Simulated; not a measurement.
# Infrared lines of CsI

CsI (space group Pm3̄m, No. 221), a = 4.505 Å. Zone-centre modes computed with PBEsol by linear response (a plane-wave cutoff of 952 eV and 6 × 6 × 6 k-points), at the computed lattice constants. Each line is drawn with a width of 4 cm⁻¹, chosen for the plot; the lines are those of transverse modes, and the longitudinal ones of polar modes lie higher.

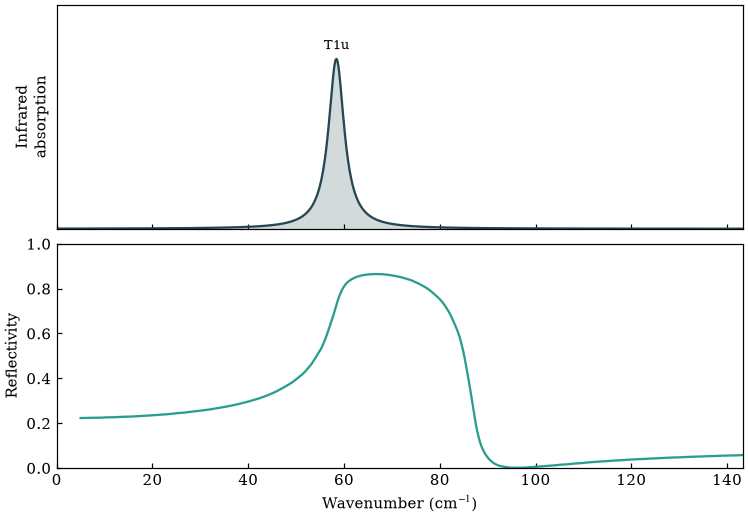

With two atoms in the primitive cell there are 3 optical modes. The two transverse ones lie at 58.4 cm⁻¹; the longitudinal one is lifted by its electric field. The vibrations raise the dielectric constant from 3.50 (electrons alone) to 7.75. By the Lyddane–Sachs–Teller relation the longitudinal partner of the single infrared mode then lies at 87 cm⁻¹. More than 80 % of the light is reflected from about 60 to 75 cm⁻¹: the reststrahlen band. The reflectivity treats each mode as an oscillator whose damping is assumed to be 2 % of its frequency.

Measured cost: 23 s on 4 threads of Arm Neoverse V1, shared host (DFPT phonons, PBEsol, CsI, 2 atoms, k-mesh 6×6×6, cutoff 952.4 eV).
